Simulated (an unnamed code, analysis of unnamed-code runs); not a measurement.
**C (Fd-3m): N3V, q = 0**

Wanted: the geometry of N3V at charge 0 in C (Fd-3m), and the states that it brings. We take a cell of 128 host atoms with 1 site emptied and 3 N put on sites of the host.

Program: the unnamed code. Level of theory: plane-wave PAW DFT, PBEsol; relaxation and single points of a defect supercell. Results are calculated unless marked as measured.

**1. Set-up**

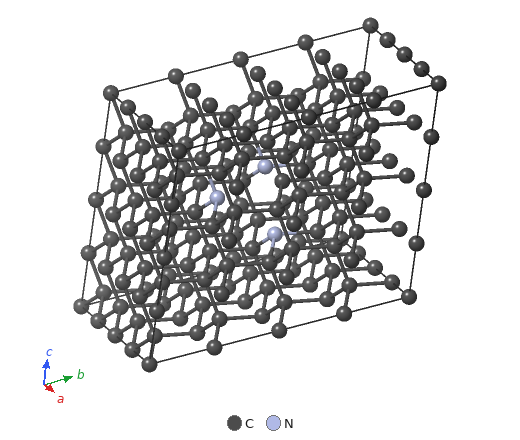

The cell as given, slightly off an axis (carbon dark grey, nitrogen light blue). Bonds to atoms that aren't drawn are left out. Some periodic images of atoms are drawn too.

The cell holds 127 atoms: 124 C and 3 N. Cell: a = 10.052 Å, b = 10.052 Å, c = 10.052 Å, α = 60.0°, β = 60.0°, γ = 60.0°. It derives from C (space group Fd-3m). Nearest the centre at fractional (0.500, 0.500, 0.500): N54 at 1.54 Å, C85 at 1.54 Å, N78 at 1.54 Å, N84 at 1.54 Å, C108 at 2.51 Å, C55 at 2.51 Å, C61 at 2.51 Å, C53 at 2.51 Å.

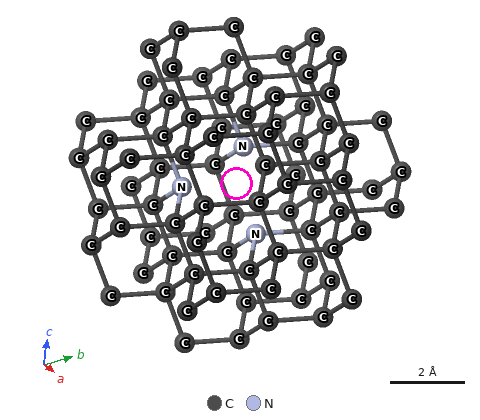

The atoms within 5 Å of the centre. A ring marks the centre wherever it is empty.

Known beforehand: the electronic dielectric constant, 5.87, and the static one, 5.87, from a response run on this crystal (DFPT, PBEsol) at that run's own cell.

The cell's shortest repeat is 10.1 Å.

The run is spin-polarised, with the moment locked to 1 μB.

**2. Relaxing the atoms, PBEsol**

Each atom starts 0.05 Å or so off its site in a random direction: a symmetric start keeps its symmetry, and would miss off-centre moves and Jahn–Teller distortions. Forces are taken at the zone centre alone. The electron count is odd, so at least one spin is unpaired; this run locks the moment at 1 μB.

Contents of q0_M1.relax_smeared/input.yaml:

```yaml
crystal:
  lattice:
    - [0.0, 1.7769015, 1.7769015]
    - [1.7769015, 0.0, 1.7769015]
    - [1.7769015, 1.7769015, 0.0]
  atoms:
    - { symbol: C, position: [0.0, 0.0, 0.0] }
    - { symbol: C, position: [0.25, 0.25, 0.25] }
  supercell: [4, 4, 4]
  defects:
    - { vacancy: 84 }
    - { substitution: { at: 53, symbol: "N" } }
    - { substitution: { at: 77, symbol: "N" } }
    - { substitution: { at: 83, symbol: "N" } }
basis:
  ecutwfc: 420
  xc_grid: 2
hamiltonian:
  xc: pbesol
kpoints:
  mp_grid: { grid: [1, 1, 1] }
magnetization:
  spin_polarized: true
  initial_magnetization: 1
  spin_locking: { lock_magnetization: hard }
scf:
  occupations: { method: fermi_dirac, width: 0.01 }
  max_iter: 80
output:
  forces: true
  charged_corrections:
    epsilon: 5.87
    static_epsilon: 5.87
    defect_position: [0.5, 0.5, 0.5]
relax:
  f_tol: 0.01
  max_steps: 80
  random_displacement: { amplitude: 0.05, seed: 7 }
checkpoint:
  write: "../q0_M1.relax_smeared.run"
  compress: false
  write_wavefunctions: true
  write_every: 100000
```

Run with:

```
$ dft run input.yaml --threads 4 --pin off --max-ram 14131MiB --backend cpu --events-out ev --progress --plain --runs-dir out
```

Numbers of over 12 decimals in the logs are rounded to 6 here.

The program printed:

```text
[... repeated set-up lines and file paths are left out, and long positions are rounded to six places ...]
Engine: dft, aarch64-unknown-linux-gnu
Pseudopotentials: kind: paw
Pseudopotential: C, paw, valence charge 4, recommended cutoff 420 eV (normal), C.paw
Pseudopotential: N, paw, valence charge 5, recommended cutoff 420 eV (normal), N.paw
Functional definition: PBEsol
  exchange = pbesol_x
  correlation = pbesol_c
Crystal: 127 atoms, lattice volume = 718.125 Å³
Basis set: ecut = 420 eV, 14163 PW (Γ), exchange–correlation on 144×144×144 points (8 copies of the dense FFT grid, shifted against one another)
Bands: 383, of which v1, the nominal top of the filled ones, is band 256 counted from 1 (255 counted from 0)
Symmetry: 1 space group operations
k-points: 1
Non-local potential: C, projectors of the file, l = 0: 2, l = 1: 2, l = 2: 1
Non-local potential: N, projectors of the file, l = 0: 2, l = 1: 2, l = 2: 1
PAW form: soft (Blöchl's): semilocal exchange-correlation on the pseudo side does not see the compensation charge
PAW frozen core: C, regenerated for the run's functional, and the local potential with it (the file was generated under x = pbe(κ = 0.804, μ = 0.219515), c = pbe(β = 0.066725))
PAW frozen core: N, regenerated for the run's functional, and the local potential with it (the file was generated under x = pbe(κ = 0.804, μ = 0.219515), c = pbe(β = 0.066725))
PAW one-centre angular grid: C, 110 points (default); XC on 64 Gauss nodes
PAW one-centre angular grid: N, 110 points (default); XC on 64 Gauss nodes
Initial density: superposition of atomic densities (chi_scale 0.1, normalization cell, long waves kept (reshape's long-wave potential 0.46 eV rms))
Starting moments: Σ|m| = 1 μB on 127 of 127 sites
Initial wavefunctions: pseudopotential atomic-orbital guess
Functional: x = pbesol(κ = 0.804, μ = 0.123457), c = pbesol(β = 0.046)
SCF iter   1: F=—  HF=-31738.701800 eV  |F-HF|=—  |Δ(HF+E_count)|=         —  Δρ=7.24e-2 (↑7.24e-2 ↓7.24e-2)  dr2=1.14e2  dr2_m=2.83e-1  M=1.000 μB ∫|m|=1.004 μB  β_m=0.30  ethr=3.10e-3  ⟨swp⟩=7.0  Hψ=3072  notcnv=0  defer=128
preconditioner: auto → Resta (q_TF=auto, 2.578 Å⁻¹)  ε∞=4.3  [insulator: Δε(μ)=0.542 eV  Ē_g=17.169 eV  σ=0.010 eV  W_gap=1.00  n_scr=180 (ndim 8)  ℏωp=31.3 eV  f_vac=0.000  D(μ)=0.00/eV (n_scr^D=0)  ε∞_Penn≈4.3]
spin=Collinear: Resta preconditioning applied to the charge; magnetization (m = ρ↑ − ρ↓) channel mixes plain (no charge-response kernel on spin).
SCF iter   2: F=—  HF=-31721.032611 eV  |F-HF|=—  |Δ(HF+E_count)|=    1.77e1  Δρ=5.24e-2 (↑5.24e-2 ↓5.23e-2)  dr2=5.84e1  dr2_m=1.83e-1  M=1.000 μB ∫|m|=1.017 μB  β_m=0.65  ethr=3.10e-3  ⟨swp⟩=3.0  Hψ=1406  notcnv=0  defer=242
SCF iter   3: F=—  HF=-31700.981196 eV  |F-HF|=—  |Δ(HF+E_count)|=    2.01e1  Δρ=6.38e-3 (↑6.27e-3 ↓6.38e-3)  dr2=9.28e-1  dr2_m=1.26e-3  M=1.000 μB ∫|m|=1.111 μB  β_m=0.63  ethr=3.10e-3  ⟨swp⟩=3.0  Hψ=1420  notcnv=0  defer=240
SCF iter   4: F=—  HF=-31700.894514 eV  |F-HF|=—  |Δ(HF+E_count)|=   8.67e-2  Δρ=2.46e-3 (↑2.46e-3 ↓2.45e-3)  dr2=7.84e-2  dr2_m=2.59e-4  M=1.000 μB ∫|m|=1.122 μB  β_m=0.74  ethr=1.82e-4  ⟨swp⟩=3.5  Hψ=1386  notcnv=0  defer=240
SCF iter   5: F=—  HF=-31700.957148 eV  |F-HF|=—  |Δ(HF+E_count)|=   6.26e-2  Δρ=6.72e-4 (↑6.69e-4 ↓6.72e-4)  dr2=6.59e-3  dr2_m=2.10e-5  M=1.000 μB ∫|m|=1.129 μB  β_m=0.77  ethr=1.53e-5  ⟨swp⟩=3.0  Hψ=1028  notcnv=0  defer=240
SCF iter   6: F=—  HF=-31700.961769 eV  |F-HF|=—  |Δ(HF+E_count)|=   4.62e-3  Δρ=1.27e-4 (↑1.23e-4 ↓1.27e-4)  dr2=2.59e-4  dr2_m=3.44e-6  M=1.000 μB ∫|m|=1.133 μB  β_m=0.77  ethr=1.29e-6  ⟨swp⟩=2.0  Hψ=1052  notcnv=0  defer=240
SCF iter   7: F=—  HF=-31700.961893 eV  |F-HF|=—  |Δ(HF+E_count)|=   1.24e-4  Δρ=3.99e-5 (↑3.58e-5 ↓3.99e-5)  dr2=2.35e-5  dr2_m=5.15e-7  M=1.000 μB ∫|m|=1.133 μB  β_m=0.78  ethr=5.07e-8  ⟨swp⟩=2.0  Hψ=1158  notcnv=0  defer=240
SCF iter   8: F=—  HF=-31700.961903 eV  |F-HF|=—  |Δ(HF+E_count)|=   9.91e-6  Δρ=1.20e-5 (↑1.18e-5 ↓1.20e-5)  dr2=2.44e-6  dr2_m=5.90e-8  M=1.000 μB ∫|m|=1.134 μB  β_m=0.76  ethr=4.89e-10  ⟨swp⟩=4.0  Hψ=2277  notcnv=0
SCF iter   9: F=-31700.961904 eV  HF=-31700.961904 eV  |F-HF|=1.85e-8  |Δ(HF+E_count)|=   6.13e-7  Δρ=2.81e-6 (↑2.81e-6 ↓2.63e-6)  dr2=1.18e-7  dr2_m=8.58e-9  M=1.000 μB ∫|m|=1.134 μB  ethr=4.78e-10  ⟨swp⟩=4.0  Hψ=1797  notcnv=0
SCF 1 converged in 9 iterations: F = -31700.961904 eV  dr2 = 1.18e-7
  greatest PAW one-centre occupation: 0.788 electrons in one spin orbital (limit 2), on the N atom at site 83 (counted from 0), in its partial waves of l = 0
relax step   1: F+E_penalty+E_count = -31700.96190395 eV  Δ(F+E_penalty+E_count) = +0.000e0 eV  max|allowed force component| = 3.874e0 eV/Å  Δτ_max = 0.0000 Å  (9 SCF iters, dr2 threshold 2.50e-6 eV, accepted)
[... the SCF cycles and remarks between the steps are left out from here to the last step ...]
relax step   2: F+E_penalty+E_count = -31708.09676862 eV  Δ(F+E_penalty+E_count) = -7.135e0 eV  max|allowed force component| = 2.465e0 eV/Å  Δτ_max = 0.0906 Å  (6 SCF iters, dr2 threshold 1.00e-4 eV, accepted)
relax step   3: F+E_penalty+E_count = -31709.76294570 eV  Δ(F+E_penalty+E_count) = -1.666e0 eV  max|allowed force component| = 1.885e-1 eV/Å  Δτ_max = 0.0643 Å  (5 SCF iters, dr2 threshold 1.00e-4 eV, accepted)
relax step   4: F+E_penalty+E_count = -31709.77092582 eV  Δ(F+E_penalty+E_count) = -7.980e-3 eV  max|allowed force component| = 3.798e-2 eV/Å  Δτ_max = 0.0144 Å  (5 SCF iters, dr2 threshold 2.22e-6 eV, accepted)
SCF iter   1: F=—  HF=-31709.771475 eV  |F-HF|=—  |Δ(HF+E_count)|=         —  Δρ=1.15e-4 (↑1.15e-4 ↓1.15e-4)  dr2=2.13e-4  dr2_m=1.30e-6  M=1.000 μB ∫|m|=1.141 μB  β_m=0.30  ethr=4.88e-7  ⟨swp⟩=4.0  Hψ=1769  notcnv=0  defer=243
SCF iter   2: F=—  HF=-31709.771429 eV  |F-HF|=—  |Δ(HF+E_count)|=   4.53e-5  Δρ=7.91e-5 (↑7.88e-5 ↓7.91e-5)  dr2=8.99e-5  dr2_m=6.90e-7  M=1.000 μB ∫|m|=1.141 μB  β_m=0.59  ethr=4.17e-8  ⟨swp⟩=1.0  Hψ=882  notcnv=0  defer=243
SCF iter   3: F=—  HF=-31709.771359 eV  |F-HF|=—  |Δ(HF+E_count)|=   7.08e-5  Δρ=1.17e-5 (↑1.16e-5 ↓1.17e-5)  dr2=3.22e-6  dr2_m=2.44e-8  M=1.000 μB ∫|m|=1.141 μB  β_m=0.67  ethr=1.76e-8  ⟨swp⟩=2.0  Hψ=892  notcnv=0  defer=243
SCF iter   4: F=—  HF=-31709.771358 eV  |F-HF|=—  |Δ(HF+E_count)|=   6.41e-7  Δρ=3.01e-6 (↑2.95e-6 ↓3.01e-6)  dr2=2.59e-7  dr2_m=1.28e-9  M=1.000 μB ∫|m|=1.141 μB  β_m=0.72  ethr=6.30e-10  ⟨swp⟩=2.0  Hψ=1032  notcnv=0  defer=243
SCF iter   5: F=-31709.771358 eV  HF=-31709.771358 eV  |F-HF|=1.83e-9  |Δ(HF+E_count)|=   2.70e-8  Δρ=8.24e-7 (↑8.11e-7 ↓8.24e-7)  dr2=1.50e-8  dr2_m=1.20e-10  M=1.000 μB ∫|m|=1.141 μB  ethr=1.96e-11  ⟨swp⟩=4.0  Hψ=1841  notcnv=0
SCF 5 converged in 5 iterations: F = -31709.771358 eV  dr2 = 1.50e-8
relax step   5: F+E_penalty+E_count = -31709.77135791 eV  Δ(F+E_penalty+E_count) = -4.321e-4 eV  max|allowed force component| = 6.544e-3 eV/Å  Δτ_max = 0.0016 Å  (5 SCF iters, accepted)
NSCF: frozen V_eff on 1 k-points
the band table was solved once a step of the walk had ended and its energy, with any forces and stress, was formed, with the checks that follow a solve (3590 applications of the Hamiltonian). They found nothing against the state; [...]
SCF converged after 5 iterations
Magnetization: 1.0000 μB (256.0000 up, 255.0000 down)
Absolute magnetization: 1.1410 μB (∫|ρ↑−ρ↓|, with the PAW one-centre terms)
Spin contamination: 0.0029 ħ² per cell (⟨S²⟩ above its minimum at these occupations)
Per-site moments (μB) at R_I (Å): [(-8.288267106175132e-5, 0.634909), (0.000233262, 0.634732), (-4.296258030767454e-5, 0.634572), [... 124 left out ...]
Free energy (F): -31709.771358 eV
Harris-Foulkes:  -31709.771358 eV  (|F-HF|=1.83e-9)
Internal energy: -31709.771358 eV  (E = F + TS)
E sigma→0 (E₀):  -31709.771358 eV
Fermi energy:    15.140179 (↑ 16.041011, ↓ 14.754107) eV
--- Per-component energies (eV) ---
  E_band       = 2183.085970
  E_kinetic    = 11874.578510
  E_local      = -8181.834242  (includes V_loc(G=0)·N_el)
  E_nonlocal   = 3447.585334
  E_hartree    = 1827.305664
  E_xc         = -6180.054798
  E_vxc        = -7701.440502  (∫ρ·V_xc dr)
  E_paw        = -12198.272243  (= ΣΔE_a)
  E_vpaw       = -910.415183  (= ΣTr[D̂ρ^β])
  E_aug_tail   = 0.001391  (compensation charges beyond the density's cutoff)
  E_ewald      = -22301.781732
  E_core_change = 2.700759  (= ΣΔE_core)
  E_smearing   = -0.000000  (= −TS)
  E_closure    = -0.000000  (closes the sum)
  Σ components = -31709.771358   (vs F -31709.771358, Δ=0.00e0)
--- Forces (eV/Å), atoms counted from 1 ---
  atom   1  C     -0.00023337    -0.00022951    -0.00060194
  atom   2  C     -0.00015963    -0.00072858    -0.00176030
  [... 50 atoms left out ...]
  atom  53  C      0.00013818     0.00302643     0.00097814
  atom  54  N     -0.00096664    -0.00208116    -0.00242017
  atom  55  C     -0.00352149    -0.00060321     0.00256588
  [... 5 atoms left out ...]
  atom  61  C     -0.00236491     0.00051631     0.00149151
  [... 16 atoms left out ...]
  atom  78  N     -0.00204097    -0.00250119    -0.00264929
  atom  79  C      0.00141441     0.00105850     0.00179979
  [... 4 atoms left out ...]
  atom  84  N     -0.00219778    -0.00422076    -0.00289869
  atom  85  C      0.00074598    -0.00149550    -0.00039214
  [... 6 atoms left out ...]
  atom  92  C      0.00013137     0.00032960     0.00047817
  [... 15 atoms left out ...]
  atom 108  C      0.00046323    -0.00114633     0.00140604
  [... 19 atoms left out ...]
  max |Σ_I F_I| component: 3.11e-5 eV/Å
--- Band table (eV) ---
  k-point 0 ↑: bands = ["-8.4736", "-7.2038", "-7.2038", "-7.0882", [... 375 left out ...] "24.6090", "24.6184", "24.6184", "24.6431"]
  k-point 0 ↓: bands = ["-8.4645", "-7.1929", "-7.1929", "-7.0763", [... 375 left out ...] "24.6116", "24.6235", "24.6236", "24.6525"]
--- Relaxed structure (5 steps of the walk, 5 accepted, 0 SCFs on fresh bases) ---
  F+E_penalty+E_count = -31709.77135791 eV   max|allowed force component| = 6.544e-3 eV/Å
  atoms:
    - { symbol: C, position: [-8.427263583988515e-5, 0.000129, 4.4974496086064975e-6] }
    - { symbol: C, position: [0.062436, 0.062649, 0.062523] }
    [... 50 atoms left out ...]
    - { symbol: C, position: [0.249225, 0.503035, 0.502910] }
    - { symbol: N, position: [0.297133, 0.568504, 0.568384] }
    - { symbol: C, position: [0.248009, 0.502940, 0.746702] }
    [... 5 atoms left out ...]
    - { symbol: C, position: [0.248012, 0.746815, 0.502822] }
    [... 16 atoms left out ...]
    - { symbol: N, position: [0.568294, 0.297345, 0.568382] }
    - { symbol: C, position: [0.502721, 0.248232, 0.746689] }
    [... 4 atoms left out ...]
    - { symbol: N, position: [0.568294, 0.568504, 0.297226] }
    - { symbol: C, position: [0.568275, 0.568486, 0.568364] }
    [... 6 atoms left out ...]
    - { symbol: C, position: [0.500055, 0.748214, 0.500151] }
    [... 15 atoms left out ...]
    - { symbol: C, position: [0.746603, 0.248230, 0.502818] }
    [... 19 atoms left out ...]
```

It took 71 s on 4 threads of Arm Neoverse V1, shared host; peak memory 2 GiB.

The steps of the relaxation:

| step | energy less that of the first step (eV) | largest force component (eV/Å) |
| --- | --- | --- |
| 1 | 0.0000 | 3.8742 |
| 2 | -7.1349 | 2.4645 |
| 3 | -8.8010 | 0.1885 |
| 4 | -8.8090 | 0.0380 |
| 5 | -8.8095 | 0.0065 |

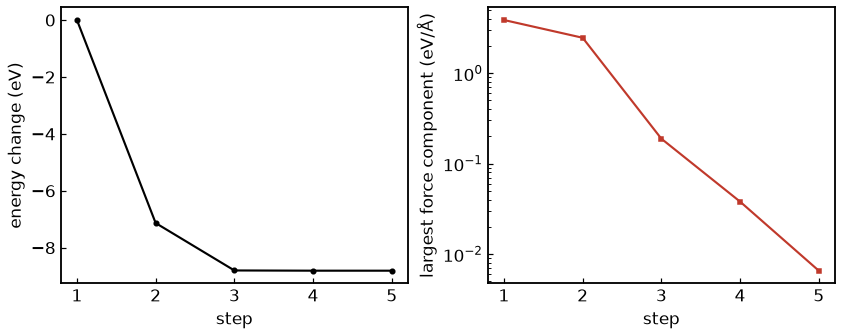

Energy and largest force along the relaxation.

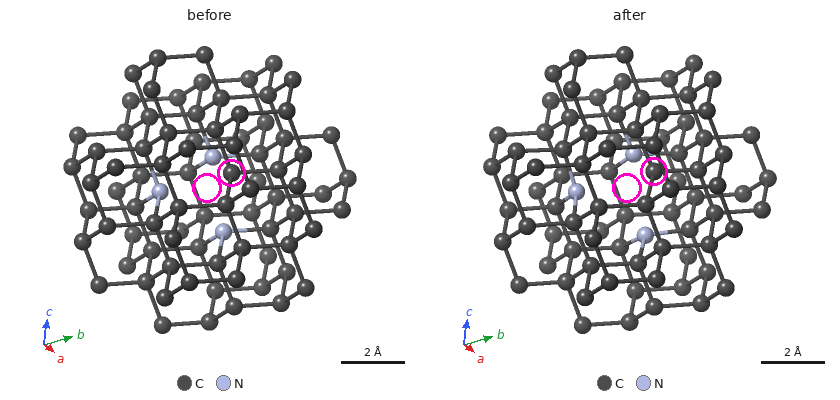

Before and after: the atoms that start within 5 Å of the centre. C85, which moves most, is ringed if it is among them. A ring with no atom in it marks the empty centre.

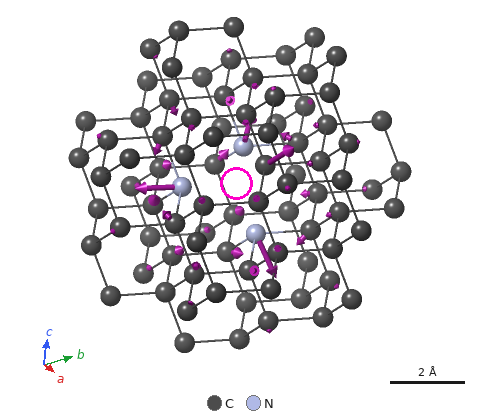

Displacements in the relaxation from the typed sites near the centre, exaggerated; the longest in the cell stands for 0.14 Å. A ring marks the centre wherever it is empty.

The atoms that moved most (Å, from the sites as typed, ahead of the random displacement):

| atom | dx | dy | dz | length |
| --- | --- | --- | --- | --- |
| C85 | 0.083 | 0.083 | 0.083 | 0.144 |
| N78 | -0.067 | 0.083 | -0.067 | 0.126 |
| N84 | -0.067 | -0.067 | 0.083 | 0.126 |
| N54 | 0.083 | -0.067 | -0.067 | 0.126 |
| C53 | 0.041 | 0.016 | 0.016 | 0.047 |
| C77 | 0.015 | 0.041 | 0.015 | 0.047 |
| C83 | 0.016 | 0.016 | 0.041 | 0.047 |
| C114 | 0.006 | -0.037 | -0.004 | 0.038 |

The largest force component ends at 0.0065 eV/Å, within the tolerance of 0.01 eV/Å. The energy fell by 8.81 eV, counted from the randomly displaced start.

Neighbours of the ideal centre at the end:

| atom | distance (Å) |
| --- | --- |
| N78 | 1.663 |
| N84 | 1.664 |
| N54 | 1.665 |
| C85 | 1.684 |
| C77 | 2.490 |
| C83 | 2.491 |
| C53 | 2.491 |
| C116 | 2.495 |
| C86 | 2.495 |
| C92 | 2.496 |
| C108 | 2.505 |
| C79 | 2.505 |
| C114 | 2.506 |
| C55 | 2.507 |
| C90 | 2.507 |
| C61 | 2.507 |

[end of part 1 of 2]

[Logs are printed without paths, hosts, clocks, repeated set-up lines and the standing remarks that a program may print on its own settings, such as how far it seeks lower states.]

[Hosts, paths, dates, database ids (printed as entryN), source tags and the programs' standing remarks are cut or masked in the printed files.]

[A defect's name tells the site on which it was built; relaxed atoms can leave that site.]

[For some hosts the program warned that the k-mesh of the response run may be too coarse for force constants and the static dielectric constant; such warnings are not shown here.]
